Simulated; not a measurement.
# CH₆GeOSi: single points with varied inputs

Aim: run CH₆GeOSi under a spread of inputs, and see what each costs and gives.

Method: the settings change from run to run; program: unnamed code, Gaussian basis.

## Step 1: The relaxed structure

The geometry comes from an earlier relaxation with PBE0-D4 in a triple-zeta def2 set; it is a stationary point, not always the lowest conformer.

10 atoms, charge 0, spin multiplicity 1.

Atoms are counted from 1 here; the program's logs count them from 0.

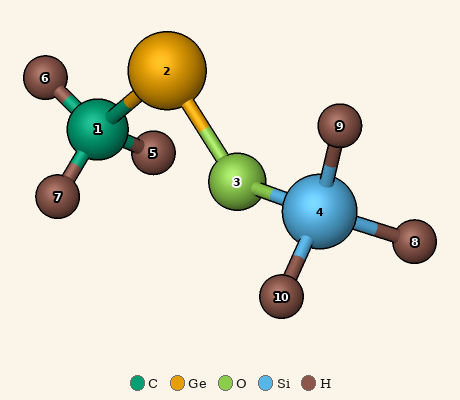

The geometry (carbon teal, germanium amber, oxygen green, silicon blue, hydrogen brown); atoms are numbered from 1 in the order of the file.

## Step 2: wB97X/def2-TZVP

Options: coordinates scaled by 1.25.

Contents of in.yaml:

```yaml
crystal:
  periodic: [false, false, false]
  atoms:
    - {symbol: C, position_ang: [0.568748, 2.273930, -1.593694]}
    - {symbol: Ge, position_ang: [0.556920, 1.524814, 0.768514]}
    - {symbol: O, position_ang: [-0.137024, -0.560863, 0.291990]}
    - {symbol: Si, position_ang: [-0.546558, -2.223646, 1.417544]}
    - {symbol: H, position_ang: [1.428492, 1.481883, -2.305509]}
    - {symbol: H, position_ang: [0.939965, 3.579687, -1.729361]}
    - {symbol: H, position_ang: [-0.679351, 2.096639, -2.125666]}
    - {symbol: H, position_ang: [0.546026, -3.624449, 0.873867]}
    - {symbol: H, position_ang: [-0.250803, -1.898225, 3.228071]}
    - {symbol: H, position_ang: [-2.322538, -2.713772, 1.177992]}
basis:
  gaussian: {orbitals: def2-TZVP}
hamiltonian: {xc: {name: wB97X}}
output: {forces: true}
```

The run is started by

```
$ dft run in.yaml --threads 2 --pin off --events-out ev --progress --plain --max-ram 32768MiB --backend cpu
```

Output (excerpt; [...] marks lines left out):

```text
Functional definition: wB97X
  name "wB97X"
  cite "Chai & Head-Gordon, J. Chem. Phys. 128, 084106 (2008) doi:10.1063/1.2834918"
  cite "Becke, J. Chem. Phys. 107, 8554 (1997) doi:10.1063/1.475007"
[...]
  # The coefficients of nought are those of the uniform gas.
[...]
      + exact_x_lr(omega)
[...]
      + integral(e_c_pw_opposite_spin*poly(b97_u_opposite, 1, cos1, cos2, cos3, cos4))
1236 factors; their error is unknown
306 factors; integrals over basis functions are off by at most 2.2e-5 eV
[...]
mean field -67572.05340036 eV, -2483.2271604803 hartree, gradient 4.5e-5 eV, S^2 0.000000; 0 other end points of the search recorded, 0 dependent functions left out
[...]
reference -67572.05335629 eV, -2483.2271588610 hartree; 33, 33 occupied and 150, 150 virtual orbitals, 1236 factors
Total energy: -67572.05335629 eV, -2483.2271588610 hartree
Atom 0 at     0.568748     2.273930    -1.593694 Å, force    -0.132125     0.006128    -1.701585 eV/Å
Atom 1 at     0.556920     1.524814     0.768514 Å, force    -1.146346    -2.670002    -3.357989 eV/Å
Atom 2 at    -0.137024    -0.560863     0.291990 Å, force     0.059099    -0.771404     3.138347 eV/Å
Atom 3 at    -0.546558    -2.223646     1.417544 Å, force     0.388852     1.473744    -0.757382 eV/Å
Atom 4 at     1.428492     1.481883    -2.305509 Å, force    -2.904655     2.724122     2.366831 eV/Å
Atom 5 at     0.939965     3.579687    -1.729361 Å, force    -1.253444    -4.396973     0.438793 eV/Å
Atom 6 at    -0.679351     2.096639    -2.125666 Å, force     4.241535     0.642572     1.761384 eV/Å
Atom 7 at     0.546026    -3.624449     0.873867 Å, force    -1.953717     2.595038     0.936157 eV/Å
Atom 8 at    -0.250803    -1.898225     3.228071 Å, force    -0.518541    -0.554929    -3.213083 eV/Å
Atom 9 at    -2.322538    -2.713772     1.177992 Å, force     3.219341     0.951703     0.388529 eV/Å
Dipole moment:     0.166090     0.407142     0.420086 e Å
```

Run time: 18 s. Hardware: 2 threads, shared host; peak memory 0.6 GiB.

Largest force 4.637 eV/Å, dipole 2.92 D.

## Step 3: B3LYP5/ANO-RCC-VTZP

Options: charge -1, multiplicity 2.

Contents of in.yaml:

```yaml
crystal:
  periodic: [false, false, false]
  atoms:
    - {symbol: C, position_ang: [0.454998, 1.819144, -1.274955]}
    - {symbol: Ge, position_ang: [0.445536, 1.219851, 0.614811]}
    - {symbol: O, position_ang: [-0.109620, -0.448690, 0.233592]}
    - {symbol: Si, position_ang: [-0.437247, -1.778916, 1.134036]}
    - {symbol: H, position_ang: [1.142794, 1.185507, -1.844407]}
    - {symbol: H, position_ang: [0.751972, 2.863750, -1.383489]}
    - {symbol: H, position_ang: [-0.543481, 1.677311, -1.700532]}
    - {symbol: H, position_ang: [0.436821, -2.899559, 0.699094]}
    - {symbol: H, position_ang: [-0.200642, -1.518580, 2.582457]}
    - {symbol: H, position_ang: [-1.858031, -2.171018, 0.942394]}
basis:
  gaussian: {orbitals: ANO-RCC-VTZP}
total_charge: -1
magnetization: {spin_polarized: true, initial_magnetization: 1}
hamiltonian: {xc: {name: B3LYP5}}
```

The command is unchanged.

Output (excerpt; [...] marks lines left out):

```text
Functional definition: B3LYP5
  name "B3LYP5"
  cite "Stephens, Devlin, Chabalowski & Frisch, J. Phys. Chem. 98, 11623 (1994) doi:10.1021/j100096a001"
  cite "Becke, Phys. Rev. A 38, 3098 (1988) doi:10.1103/PhysRevA.38.3098"
  cite "Lee, Yang & Parr, Phys. Rev. B 37, 785 (1988) doi:10.1103/PhysRevB.37.785"
  cite "Vosko, Wilk & Nusair, Can. J. Phys. 58, 1200 (1980) doi:10.1139/p80-159"
[...]
1661 factors; their error is unknown
[...]
mean field -68188.48918904 eV, -2505.8807578793 hartree, gradient 3.5e-5 eV, S^2 0.752803; 8 other end points of the search recorded, 0 dependent functions left out
reference -68188.48948576 eV, -2505.8807687834 hartree; 34, 33 occupied and 187, 188 virtual orbitals, 1661 factors
Total energy: -68188.48948576 eV, -2505.8807687834 hartree
Relativity: scalar
```

Run time: 62 s. Hardware: 2 threads, shared host; peak memory 1.4 GiB.

⟨S²⟩ 0.753.

## Step 4: MP2/aug-cc-pVDZ

This run has atoms shaken by 0.03 Å.

Contents of in.yaml:

```yaml
crystal:
  periodic: [false, false, false]
  atoms:
    - {symbol: C, position_ang: [0.452901, 1.797949, -1.277805]}
    - {symbol: Ge, position_ang: [0.483367, 1.266804, 0.576577]}
    - {symbol: O, position_ang: [-0.111725, -0.433713, 0.204396]}
    - {symbol: Si, position_ang: [-0.436616, -1.814503, 1.152968]}
    - {symbol: H, position_ang: [1.160387, 1.175412, -1.890210]}
    - {symbol: H, position_ang: [0.747975, 2.845852, -1.363939]}
    - {symbol: H, position_ang: [-0.561451, 1.662765, -1.686665]}
    - {symbol: H, position_ang: [0.435082, -2.889455, 0.703395]}
    - {symbol: H, position_ang: [-0.186093, -1.531560, 2.640769]}
    - {symbol: H, position_ang: [-1.912052, -2.189233, 0.947333]}
basis:
  gaussian: {orbitals: aug-cc-pVDZ}
hamiltonian: {xc: {name: HF}}
correlation: {method: mp2}
output: {forces: true}
```

Launched as before.

Output (excerpt; [...] marks lines left out):

```text
Functional definition: HF
  name "HF"
  cite "Fock, Z. Phys. 61, 126 (1930) doi:10.1007/BF01340294"
  parent pbe
[...]
1647 factors; integrals over basis functions are off by at most 1.2e-3 eV
[...]
mean field -67498.94779555 eV, -2480.5405790564 hartree, gradient 1.8e-6 eV, S^2 0.000000; 0 other end points of the search recorded, 0 dependent functions left out
16 core orbitals not correlated: weight in the atoms' cores, before any rotation towards them, 1.000 or more for the frozen orbitals, at most 0.000 for the correlated occupied ones
reference -67498.94779555 eV, -2480.5405790564 hartree; 17, 17 occupied and 130, 130 virtual orbitals, 1647 factors
second order -15.50387315 eV of doubles, -0.00000000 eV of singles
[...]
Total energy: -67514.45166870 eV, -2481.1103358856 hartree
Atom 0 at     0.452901     1.797949    -1.277805 Å, force     0.429878    -0.136146    -1.024803 eV/Å
Atom 1 at     0.483367     1.266804     0.576577 Å, force    -0.098280    -0.709906     0.883749 eV/Å
Atom 2 at    -0.111725    -0.433713     0.204396 Å, force     0.030077     0.030349     0.055690 eV/Å
Atom 3 at    -0.436616    -1.814503     1.152968 Å, force    -0.947311     0.682995     0.711437 eV/Å
Atom 4 at     1.160387     1.175412    -1.890210 Å, force    -0.426573     0.292536     0.363765 eV/Å
Atom 5 at     0.747975     2.845852    -1.363939 Å, force     0.054357     0.366279    -0.206906 eV/Å
Atom 6 at    -0.561451     1.662765    -1.686665 Å, force    -0.036055    -0.018542    -0.067263 eV/Å
Atom 7 at     0.435082    -2.889455     0.703395 Å, force     0.338493    -0.506428    -0.176101 eV/Å
Atom 8 at    -0.186093    -1.531560     2.640769 Å, force    -0.125643    -0.143236    -0.671628 eV/Å
Atom 9 at    -1.912052    -2.189233     0.947333 Å, force     0.781057     0.142100     0.132060 eV/Å
Dipole moment:     0.074800     0.171590    -0.071672 e Å
```

It took 20 s on 2 threads, shared host; peak memory 0.61 GiB.

Largest force 1.367 eV/Å, dipole 0.96 D.

## Step 5: SVWN5/cc-pVTZ-DK

Set apart from the defaults: a grid of angular degree 11, high accuracy.

Contents of in.yaml:

```yaml
crystal:
  periodic: [false, false, false]
  atoms:
    - {symbol: C, position_ang: [0.454998, 1.819144, -1.274955]}
    - {symbol: Ge, position_ang: [0.445536, 1.219851, 0.614811]}
    - {symbol: O, position_ang: [-0.109620, -0.448690, 0.233592]}
    - {symbol: Si, position_ang: [-0.437247, -1.778916, 1.134036]}
    - {symbol: H, position_ang: [1.142794, 1.185507, -1.844407]}
    - {symbol: H, position_ang: [0.751972, 2.863750, -1.383489]}
    - {symbol: H, position_ang: [-0.543481, 1.677311, -1.700532]}
    - {symbol: H, position_ang: [0.436821, -2.899559, 0.699094]}
    - {symbol: H, position_ang: [-0.200642, -1.518580, 2.582457]}
    - {symbol: H, position_ang: [-1.858031, -2.171018, 0.942394]}
basis:
  gaussian: {orbitals: cc-pVTZ-DK, final_grid: {core_spheres: 5, valence_spheres: 4, degree: 11}}
hamiltonian: {xc: {name: SVWN5}}
accuracy: high
output: {forces: true}
```

The command is unchanged.

Output (excerpt; [...] marks lines left out):

```text
Functional definition: SVWN5
  name "SVWN5"
  cite "Dirac, Proc. Camb. Phil. Soc. 26, 376 (1930) doi:10.1017/S0305004100016108"
  cite "Slater, Phys. Rev. 81, 385 (1951) doi:10.1103/PhysRev.81.385"
  cite "Vosko, Wilk & Nusair, Can. J. Phys. 58, 1200 (1980) doi:10.1139/p80-159"
[...]
3867 factors; integrals over basis functions are off by at most 1.7e-8 eV
[...]
mean field -68045.77834042 eV, -2500.6362309252 hartree, gradient 4.7e-8 eV, S^2 0.000000; 0 other end points of the search recorded, 0 dependent functions left out
[...]
reference -68045.77834771 eV, -2500.6362311933 hartree; 33, 33 occupied and 188, 188 virtual orbitals, 3867 factors
Total energy: -68045.77834771 eV, -2500.6362311933 hartree
Relativity: scalar
Atom 0 at     0.454998     1.819144    -1.274955 Å, force    -0.005247    -0.162354     0.183424 eV/Å
Atom 1 at     0.445536     1.219851     0.614811 Å, force    -0.034888    -0.066815    -0.135197 eV/Å
Atom 2 at    -0.109620    -0.448690     0.233592 Å, force     0.111004     0.449707    -0.289063 eV/Å
Atom 3 at    -0.437247    -1.778916     1.134036 Å, force    -0.004276    -0.068267     0.092398 eV/Å
Atom 4 at     1.142794     1.185507    -1.844407 Å, force     0.138387    -0.190110    -0.020409 eV/Å
Atom 5 at     0.751972     2.863750    -1.383489 Å, force     0.061994     0.230725     0.059143 eV/Å
Atom 6 at    -0.543481     1.677311    -1.700532 Å, force    -0.233607    -0.065012     0.008458 eV/Å
Atom 7 at     0.436821    -2.899559     0.699094 Å, force     0.126879    -0.125324    -0.077679 eV/Å
Atom 8 at    -0.200642    -1.518580     2.582457 Å, force     0.025019     0.020097     0.227226 eV/Å
Atom 9 at    -1.858031    -2.171018     0.942394 Å, force    -0.185267    -0.022646    -0.048300 eV/Å
Dipole moment:     0.056340     0.201693    -0.070389 e Å
```

Run time: 21 s. Hardware: 2 threads, shared host; peak memory 1.1 GiB.

Largest force 0.546 eV/Å, dipole 1.06 D.

## Step 6: B97/def2-TZVPD

Set apart from the defaults: density fitting with cc-pVTZ-jkfit, the search for lower states set to full.

in.yaml, as its differences from that of step 5:

```diff
@@ -14,5 +14,5 @@
 basis:
-  gaussian: {orbitals: cc-pVTZ-DK, final_grid: {core_spheres: 5, valence_spheres: 4, degree: 11}}
-hamiltonian: {xc: {name: SVWN5}}
-accuracy: high
+  gaussian: {orbitals: def2-TZVPD, fitting: {mean_field: cc-pVTZ-jkfit}}
+hamiltonian: {xc: {name: B97}}
+scf: {lower_state_search: full}
 output: {forces: true}
```

Same command.

Output (excerpt; [...] marks lines left out):

```text
Functional definition: B97
  name "B97"
  cite "Becke, J. Chem. Phys. 107, 8554 (1997) doi:10.1063/1.475007"
[...]
      + integral(e_c_pw_opposite_spin*poly(b97_u_opposite, cos0, cos1, cos2))
666 factors; integrals over basis functions are off by at most 7.1e-1 eV
[...]
mean field -67575.73104956 eV, -2483.3623115955 hartree, gradient 2.2e-5 eV, S^2 0.000000; 0 other end points of the search recorded, 0 dependent functions left out
[...]
reference -67575.73108449 eV, -2483.3623128792 hartree; 33, 33 occupied and 195, 195 virtual orbitals, 666 factors
Total energy: -67575.73108449 eV, -2483.3623128792 hartree
Atom 0 at     0.454998     1.819144    -1.274955 Å, force     0.008744     0.070363    -0.142025 eV/Å
Atom 1 at     0.445536     1.219851     0.614811 Å, force     0.088069     0.210631     0.239772 eV/Å
Atom 2 at    -0.109620    -0.448690     0.233592 Å, force    -0.040711    -0.086455    -0.135416 eV/Å
Atom 3 at    -0.437247    -1.778916     1.134036 Å, force    -0.055401    -0.229016     0.134244 eV/Å
Atom 4 at     1.142794     1.185507    -1.844407 Å, force     0.039101    -0.021182    -0.041913 eV/Å
Atom 5 at     0.751972     2.863750    -1.383489 Å, force     0.014048     0.053485    -0.017360 eV/Å
Atom 6 at    -0.543481     1.677311    -1.700532 Å, force    -0.050209     0.006086    -0.034062 eV/Å
Atom 7 at     0.436821    -2.899559     0.699094 Å, force    -0.010521     0.006669     0.006416 eV/Å
Atom 8 at    -0.200642    -1.518580     2.582457 Å, force    -0.006113    -0.010043    -0.013914 eV/Å
Atom 9 at    -1.858031    -2.171018     0.942394 Å, force     0.012993    -0.000537     0.004258 eV/Å
Dipole moment:     0.060336     0.214188    -0.067029 e Å
```

It took 20 s on 2 threads, shared host.

Largest force 0.331 eV/Å, dipole 1.12 D.

(Continued in part 2 of 2.)
